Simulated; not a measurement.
# AgCl: Seebeck coefficient, conductivity and power factor with electrons

AgCl, orthorhombic, space group Cmcm (No. 63), a = 3.663 Å, b = 10.629 Å and c = 3.767 Å, at 600 K. Bands from the unnamed code (r²SCAN, 14 × 14 × 12 k-points) were interpolated to a fine mesh. The Boltzmann equation is solved for rigid bands with a constant relaxation time τ. The cell was relaxed with LDA.

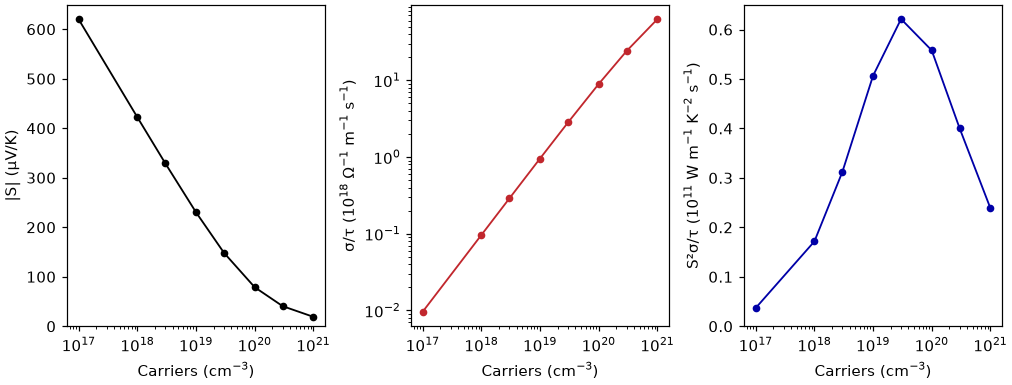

More electrons conduct better but lower |S|; S²σ weighs the two. Of the dopings shown, 3 × 10¹⁹ cm⁻³ gives the largest S²σ/τ, 6.21 × 10¹⁰ W m⁻¹ K⁻² s⁻¹, with |S| = 148 µV/K. To turn this into a power factor one needs τ, which these bands don't give: with τ = 10 fs it would be 6.2 µW cm⁻¹ K⁻². Dopants may not dissolve in such amounts. The runs have no spin–orbit coupling. AgCl normally takes another structure (Fm3̄m).

Unless a measurement is named, the values are calculated.

Measured cost of this study's runs, whether or not they are used above (unnamed code, r2SCAN, AgCl, 4 atoms, k-mesh 10×10×10, cutoff 500 eV), all on 2 threads of Intel Xeon Platinum 8488C (Sapphire Rapids), shared host:

| run | dense mesh | runs | wall time |
| --- | --- | --- | --- |
| SCF | – | 1 | 18 s |
| SCF, dense-mesh levels and bands, from a saved state | 14×14×12 | 1 | 35 s |
| SCF and states at listed k-points, from a saved state | – | 3 | 13 to 21 s each |
